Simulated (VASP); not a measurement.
# A slab model of a single sheet of HfTeSe

How does a single sheet of HfTeSe behave as a surface?

Calculated with VASP 6.6.1; PBEsol; plane waves and PAW (Te, Hf, Se).

## 1. Starting point

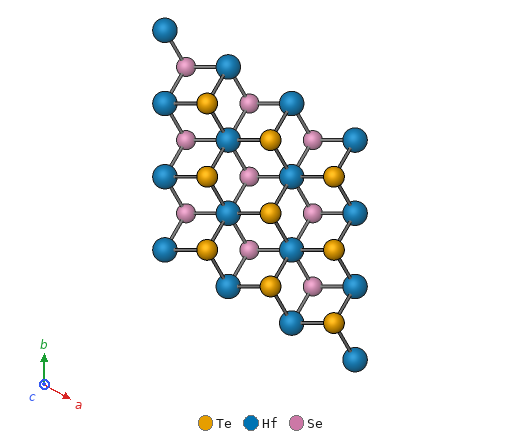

The starting structure, seen from above (tellurium orange, hafnium blue, selenium pink). 3×3×1 cells are drawn. Some periodic images of atoms are drawn too.

The cell holds 3 atoms: 1 Te, 1 Hf and 1 Se. Cell: a = 3.884 Å, b = 3.884 Å, c = 18.271 Å, α = 90.0°, β = 90.0°, γ = 120.0°. It derives from HfTeSe. 1 sheet cut from a layered arrangement of the crystal. Vacuum lies along c.

## 2. Surface relaxation

All atoms relax at the fixed cell.

Contents of INCAR:

```
SYSTEM = HfTeSe
PREC = Normal
ENCUT = 300
EDIFF = 1E-05
NELM = 120
ISMEAR = 0
SIGMA = 0.05
LREAL = .FALSE.
ALGO = Fast
GGA = PS
NBANDS = 14
LORBIT = 11
LWAVE = .FALSE.
LCHARG = .FALSE.
KPAR = 2
IBRION = 2
NSW = 40
ISIF = 2
EDIFFG = -0.03
POTIM = 0.4
MAXMIX = 40
IDIPOL = 3
LDIPOL = .TRUE.
DIPOL = 0.5 0.5 0.497
```

Contents of POSCAR:

```
HfTeSe
1.0
    3.8840129110      0.0000000000      0.0000000000
   -1.9420064550      3.3636538490      0.0000000000
    0.0000000000      0.0000000000     18.2710317100
Te Hf Se
1 1 1
Direct
    0.6666666670      0.3333333330      0.5895141490
    0.0000000000      0.0000000000      0.4898660350
    0.3333333330      0.6666666670      0.4104858510
```

Contents of KPOINTS:

```
Automatic mesh
0
Gamma
9 9 1
0 0 0
```

PAW data sets: Te, Hf and Se (PBE family, release 64).

Run with:

```console
$ mpirun -np 2 vasp_std
```

The program printed:

```text
[banner, memory and clock lines left out]
running    2 mpi-ranks, on    1 nodes
 distrk:  each k-point on    1 cores,    2 groups
 distr:  one band on    1 cores,    1 groups

 POSCAR found type information on POSCAR TeHfSe
 POSCAR found :  3 types and       3 ions
|                                                                             |
|               ----> ADVICE to this user running VASP <----                  |
|                                                                             |
|     You enforced a specific xc type in the INCAR file but a different       |
|     [... a line on the potential file left out ...]
|     I HOPE YOU KNOW WHAT YOU ARE DOING!                                     |
|                                                                             |

 LDA part: xc-table for (Slater+PW92), standard interpolation
 POSCAR, INCAR and KPOINTS ok, starting setup
 FFT: planning ... GRIDC
 FFT: planning ... GRID_SOFT
 FFT: planning ... GRID
 WAVECAR not read
 entering main loop
       N       E                     dE             d eps       ncg     rms          rms(c)
DAV:   1     0.686570136744E+02    0.68657E+02   -0.36856E+03   336   0.521E+02
DAV:   2    -0.143060657933E+02   -0.82963E+02   -0.77879E+02   578   0.123E+02
DAV:   3    -0.220750735686E+02   -0.77690E+01   -0.76808E+01   468   0.425E+01
DAV:   4    -0.222748241754E+02   -0.19975E+00   -0.19865E+00   464   0.820E+00
DAV:   5    -0.222817506695E+02   -0.69265E-02   -0.69237E-02   498   0.147E+00    0.118E+01
RMM:   6    -0.211470782862E+02    0.11347E+01   -0.16763E+00   336   0.555E+00    0.634E+00
RMM:   7    -0.210406502849E+02    0.10643E+00   -0.10663E+00   336   0.446E+00    0.129E+00
RMM:   8    -0.210008051152E+02    0.39845E-01   -0.10649E-01   336   0.167E+00    0.575E-01
RMM:   9    -0.209995493584E+02    0.12558E-02   -0.19405E-02   348   0.736E-01    0.235E-01
RMM:  10    -0.209995752511E+02   -0.25893E-04   -0.38186E-03   363   0.308E-01    0.880E-02
RMM:  11    -0.209993717284E+02    0.20352E-03   -0.10770E-03   346   0.159E-01    0.476E-02
RMM:  12    -0.209993710500E+02    0.67840E-06   -0.60222E-04   345   0.105E-01    0.224E-02
RMM:  13    -0.209995077697E+02   -0.13672E-03   -0.16911E-04   329   0.553E-02    0.206E-02
RMM:  14    -0.209995972170E+02   -0.89447E-04   -0.14387E-04   337   0.540E-02    0.234E-02
RMM:  15    -0.209996200908E+02   -0.22874E-04   -0.30303E-05   279   0.265E-02    0.547E-03
RMM:  16    -0.209996652137E+02   -0.45123E-04   -0.15810E-05   248   0.173E-02    0.326E-03
RMM:  17    -0.209996937838E+02   -0.28570E-04   -0.81503E-06   240   0.115E-02    0.249E-03
RMM:  18    -0.209997209150E+02   -0.27131E-04   -0.31696E-06   223   0.749E-03    0.244E-03
RMM:  19    -0.209997459970E+02   -0.25082E-04   -0.15511E-06   203   0.563E-03    0.927E-04
RMM:  20    -0.209997568308E+02   -0.10834E-04   -0.45328E-07   156   0.425E-03    0.616E-04
RMM:  21    -0.209997630811E+02   -0.62503E-05   -0.73485E-07   157   0.447E-03
   1 F= -.20999763E+02 E0= -.20998662E+02  d E =-.209998E+02
 curvature:   0.00 expect dE= 0.000E+00 dE for cont linesearch  0.000E+00
 trial: gam= 0.00000 g(F)=  0.206E-02 g(S)=  0.000E+00 ort = 0.000E+00 (trialstep = 0.100E+01)
 search vector abs. value=  0.206E-02
 bond charge predicted
       N       E                     dE             d eps       ncg     rms          rms(c)
DAV:   1    -0.210011499411E+02   -0.13931E-02   -0.68164E-02   450   0.143E+00    0.128E-01
RMM:   2    -0.210013253931E+02   -0.17545E-03   -0.29711E-03   336   0.288E-01    0.133E-01
RMM:   3    -0.210012365174E+02    0.88876E-04   -0.38461E-04   336   0.110E-01    0.206E-02
RMM:   4    -0.210012469962E+02   -0.10479E-04   -0.13701E-04   329   0.593E-02    0.212E-02
RMM:   5    -0.210012478189E+02   -0.82277E-06   -0.24135E-05   266   0.286E-02
   2 F= -.21001248E+02 E0= -.21000149E+02  d E =-.148474E-02
[...]
3 F= -.21001666E+02 E0= -.21000567E+02  d E =-.190274E-02
 curvature:  -0.90 expect dE=-0.261E-03 dE for cont linesearch -0.117E-06
 trial: gam= 0.13215 g(F)=  0.289E-03 g(S)=  0.000E+00 ort = 0.163E-04 (trialstep = 0.116E+01)
 search vector abs. value=  0.329E-03
 bond charge predicted
       N       E                     dE             d eps       ncg     rms          rms(c)
DAV:   1    -0.210018762620E+02   -0.21101E-03   -0.10389E-02   408   0.545E-01    0.546E-02
RMM:   2    -0.210019150563E+02   -0.38794E-04   -0.37306E-04   335   0.113E-01    0.485E-02
RMM:   3    -0.210019044437E+02    0.10613E-04   -0.52605E-05   315   0.443E-02    0.213E-02
RMM:   4    -0.210019142724E+02   -0.98287E-05   -0.16682E-05   249   0.243E-02
   4 F= -.21001914E+02 E0= -.21000805E+02  d E =-.248450E-03
 trial-energy change:   -0.000248  1 .order   -0.000237   -0.000338   -0.000136
 step:   1.9421(harm=  1.9421)  dis= 0.00324  next Energy=   -21.001948 (dE=-0.282E-03)
 reached required accuracy - stopping structural energy minimisation
```

Run time: 19 s. Hardware: 2 MPI ranks of AMD EPYC 7R43, shared host; peak memory 0.27 GiB; 36 s of CPU time.

The logs omit lines about the potential files and the build; timing stands in the text.

From OUTCAR (step 2):

```text
ion  position               nearest neighbor table
   1  0.667  0.333  0.590-   2 2.89   2 2.89   2 2.89
   2  0.000  0.000  0.490-   3 2.67   3 2.67   3 2.67   1 2.89   1 2.89   1 2.89
   3  0.333  0.667  0.410-   2 2.67   2 2.67   2 2.67

  LATTYP: Found a hexagonal cell.
 ALAT       =     3.8840129110
 C/A-ratio  =     4.7041634847

 Subroutine GETGRP returns: Found  6 space group operations
 (whereof  6 operations were pure point group operations)

The static configuration has the point symmetry C_3v.

 Found     12 irreducible k-points:

   k-points           NKPTS =     12   k-points in BZ     NKDIM =     12   number of bands    NBANDS=     14

   dimension x,y,z NGX =    16 NGY =   16 NGZ =   80
   dimension x,y,z NGXF=    32 NGYF=   32 NGZF=  160

   ENCUT  =  300.0 eV  22.05 Ry    4.70 a.u.   5.49  5.49 25.80*2*pi/ulx,y,z

   NELECT =      16.0000    total number of electrons

 k-points in reciprocal lattice and weights: Automatic mesh
   0.00000000  0.00000000  0.00000000       0.012
   0.11111111  0.00000000  0.00000000       0.074
   0.22222222  0.00000000  0.00000000       0.074
   0.33333333 -0.00000000  0.00000000       0.074
   0.44444444  0.00000000  0.00000000       0.074
   0.11111111  0.11111111  0.00000000       0.074
   0.22222222  0.11111111  0.00000000       0.148
   0.33333333  0.11111111  0.00000000       0.148
   0.44444444  0.11111111  0.00000000       0.074
   0.22222222  0.22222222  0.00000000       0.074
   0.33333333  0.22222222  0.00000000       0.148
   0.33333333  0.33333333  0.00000000       0.025

 dipolmoment           0.000000      0.000000      0.003328 electrons x Angstroem

 average (electrostatic) potential at core
       1 -95.2340       2 -43.6648       3 -59.6975

 E-fermi :  -1.4800

 k-point     1 :       0.0000    0.0000    0.0000
  band No.  band energies     occupation
    ...
      2     -12.9546      2.00000
      3      -6.3084      2.00000
      4      -4.5927      2.00000
      5      -4.5927      2.00000
      6      -3.1888      2.00000
      7      -1.4530      0.44502
      8      -1.4530      0.44489
      9      -0.7594      0.00000
     10      -0.7593      0.00000
     11      -0.2422      0.00000
    ...

 k-point     2 :       0.1111    0.0000    0.0000
  band No.  band energies     occupation
    ...
      4      -4.9344      2.00000
      5      -4.5534      2.00000
      6      -2.9557      2.00000
      7      -2.5387      2.00000
      8      -1.9514      2.00000
      9      -0.7339      0.00000
     10      -0.2289      0.00000
     11       0.1641      0.00000
     12       1.8946      0.00000
     13       2.5790      0.00000
    ...

 k-point     3 :       0.2222    0.0000    0.0000
  band No.  band energies     occupation
    ...
      4      -5.3861      2.00000
      5      -4.4862      2.00000
      6      -4.0602      2.00000
      7      -2.7516      2.00000
      8      -2.4828      2.00000
      9      -1.0491      0.00000
     10       0.3356      0.00000
     11       0.5132      0.00000
     12       1.7609      0.00000
     13       2.6407      0.00000
    ...

  Total       -1.4397730     -1.4397730     -0.0881398     -0.0000000      0.0000000      0.0000000
  in kB       -9.6638365     -9.6638365     -0.5915989     -0.0000000      0.0000000      0.0000000
  external PRESSURE =      -6.6397573 kB  Pullay stress =       0.0000000 kB

  energy-cutoff  :      300.00
  volume of cell :      238.70
      direct lattice vectors                 reciprocal lattice vectors
     3.884012911  0.000000000  0.000000000     0.257465673  0.148647876  0.000000000
    -1.942006455  3.363653849  0.000000000     0.000000000  0.297295752  0.000000000
     0.000000000  0.000000000 18.271031710     0.000000000  0.000000000  0.054731447

 POSITION                                       TOTAL-FORCE (eV/Angst)
 -----------------------------------------------------------------------------------
      1.94201      1.12122     10.76414        -0.000000     -0.000000     -0.027526
     -1.94201      3.36365      8.94258        -0.000000      0.000000      0.020170
     -0.00000      2.24244      7.51468         0.000000      0.000000      0.007356
 -----------------------------------------------------------------------------------
    total drift:                                0.000007      0.000004     -0.002624

  FREE ENERGIE OF THE ION-ELECTRON SYSTEM (eV)
  ---------------------------------------------------
  free  energy   TOTEN  =       -21.0019142724 eV

  energy  without entropy=      -20.9996964531  energy(sigma->0) =      -21.00080536

 reached required accuracy - stopping structural energy minimisation

 vacuum level on the upper side and lower side of the slab         3.172         3.025

 total charge
# of ion       s       p       d       tot
------------------------------------------
    1        1.377   2.039   0.031   3.447
    2        0.466   0.540   1.913   2.919
    3        1.457   2.413   0.028   3.898
--------------------------------------------------
tot          3.300   4.992   1.972  10.264

[... 3 further parts left out ...]
```

CONTCAR:

```
HfTeSe
   1.00000000000000
     3.8840129110000001    0.0000000000000000    0.0000000000000000
    -1.9420064550000000    3.3636538489999999    0.0000000000000000
     0.0000000000000000    0.0000000000000000   18.2710317099999990
  Te              Hf              Se
     1     1     1
Direct
     0.6666666670000012    0.3333333329999988    0.5891367094709972
     0.0000000000000000    1.0000000000000000    0.4894401753725875
     0.3333333329999988    0.6666666670000012    0.4112891501564139
```

The PAW data sets were made with PBE, which is usual practice but a small mismatch for other functionals. The data set Hf keeps the semicore shell frozen, which is cheaper and a little less accurate. The run keeps the 6 symmetry operations of its start, so it cannot find a distortion of lower symmetry.

Step by step:

| step | energy less that of the first step (eV) | largest force (eV/Å) |
| --- | --- | --- |
| 1 | 0.0000 | 0.1827 |
| 2 | -0.0015 | 0.0912 |
| 3 | -0.0019 | 0.0684 |
| 4 | -0.0022 | 0.0275 |

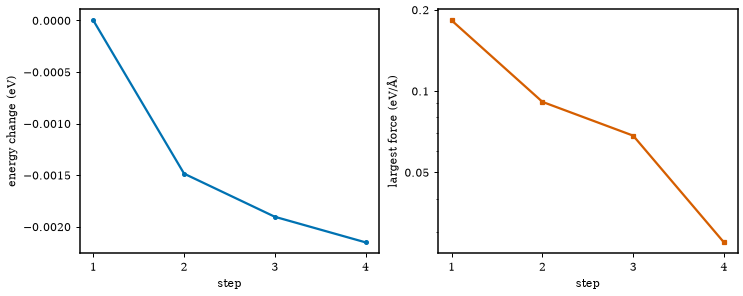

Energy and largest force along the relaxation.

The atoms that moved most (Å):

```
atom     dx     dy      dz  length
 Se3  0.000  0.000   0.015   0.015
 Hf2  0.000  0.000  -0.008   0.008
 Te1  0.000  0.000  -0.007   0.007
```

Final coordinates:

```cif
data_structure
_symmetry_space_group_name_H-M 'P 1'
_symmetry_Int_Tables_number 1
_cell_length_a 3.8840
_cell_length_b 3.8840
_cell_length_c 18.2710
_cell_angle_alpha 90.000
_cell_angle_beta 90.000
_cell_angle_gamma 120.000
_cell_volume 238.70
loop_
_atom_site_label
_atom_site_type_symbol
_atom_site_fract_x
_atom_site_fract_y
_atom_site_fract_z
_atom_site_occupancy
Te1 Te 0.66667 0.33333 0.58914 1
Hf2 Hf 0.00000 0.00000 0.48944 1
Se3 Se 0.33333 0.66667 0.41129 1
```

This step gave:

```
electronic cycles       : 35
electrons               : 16
free energy (TOTEN)     : -21.00 eV
energy at zero smearing : -21.00 eV
Fermi energy            : -1.48 eV
metallic                : yes
dipole moment           : 0, 0, 0.003328 e·Å
```

The run ended after 4 ionic steps, 0.002 eV below its first step, once the forces on the free atoms met EDIFFG = -0.03.

(Part 1 of 3 ends here.)

[Lines on the potential files, build, host, timing and source positions are cut from VASP's logs without a mark.]

[Logs are printed without paths, hosts, clocks, repeated set-up lines and the standing remarks that a program may print on its own settings, such as how far it seeks lower states.]

[Hosts, paths, dates, database ids (printed as entryN), source tags and the programs' standing remarks are cut or masked in the printed files.]

[Runs that stopped without an error message from VASP are left out.]

[In band tables of VASP the shares of atoms and orbitals are scaled to a sum of 1 inside the atoms' spheres.]
